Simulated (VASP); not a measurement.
# The band structure of AgI, by element

AgI in the hexagonal space group P6₃mc, a = 4.598 Å and c = 7.514 Å. Computed with r²SCAN in VASP (a plane-wave cutoff of 350 eV and 6 × 6 × 4 k-points). The size of the dots shows how much of each state lies on each element, as shares of the weight projected on atoms.

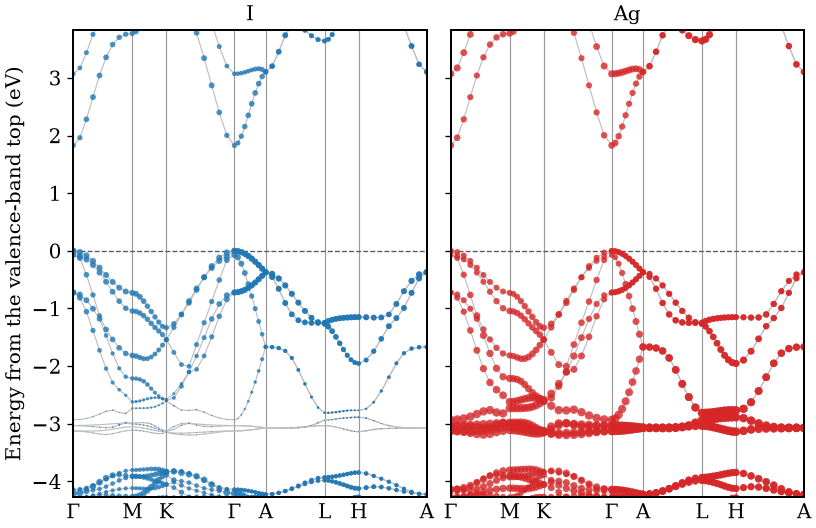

At the valence-band top, at Γ, 52 % of the weight lies on I and 48 % on Ag. At the conduction-band bottom, at Γ, 64 % of the weight lies on Ag and 36 % on I. Both band edges lie at Γ on this path. The gap is 1.83 eV and direct on this path, to within 0.01 eV. Spin–orbit coupling is left out; with I in the crystal it would split and shift some of these bands, gaps included.

Measured cost: 60 s on 8 MPI ranks of Intel Xeon 6975P-C (Granite Rapids), shared host (VASP, SCF and bands, r2SCAN, AgI, 4 atoms, k-mesh 6×6×4, cutoff 350 eV).
